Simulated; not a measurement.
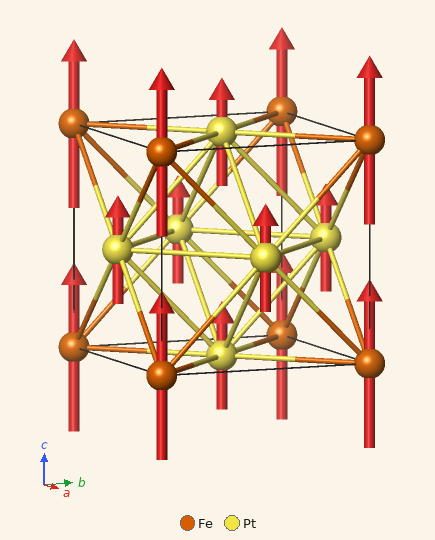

Structure drawing (ball-and-stick), viewed slightly off an axis. The simulation cell is outlined; an atom on or near a face, edge or corner is repeated at each equivalent position. Arrows are the site magnetic moments above 0.25 μB; longer means larger, and red and blue are up and down (without spin-orbit coupling the axis itself is arbitrary).

This is the state reached for FePt$_{3}$. Setup: unnamed code, DFT PBE, scalar-relativistic, plane waves, PAW; an energy cutoff of 420 eV, 12×12×12 k-mesh, Gaussian smearing of 0.2 eV, collinear spins.

**What do the arrows say about the order?**

Ferromagnetic (within this cell). Site moments: 1 Fe +3.3 μB and 3 Pt +0.4 μB. The net spin moment of the whole cell is 4.3 μB.

The cell started as a structure as deposited in the Crystallography Open Database. The final geometry of a relaxation with DFT PBE, scalar-relativistic, plane waves, PAW is shown.

The PBE cell relaxation behind this (4 atoms in its input) took 69 s (wall time) on one thread of Intel Xeon 6975P-C (Granite Rapids), with a peak memory of 0.64 GiB. The host was shared with other jobs. The program was a development build.
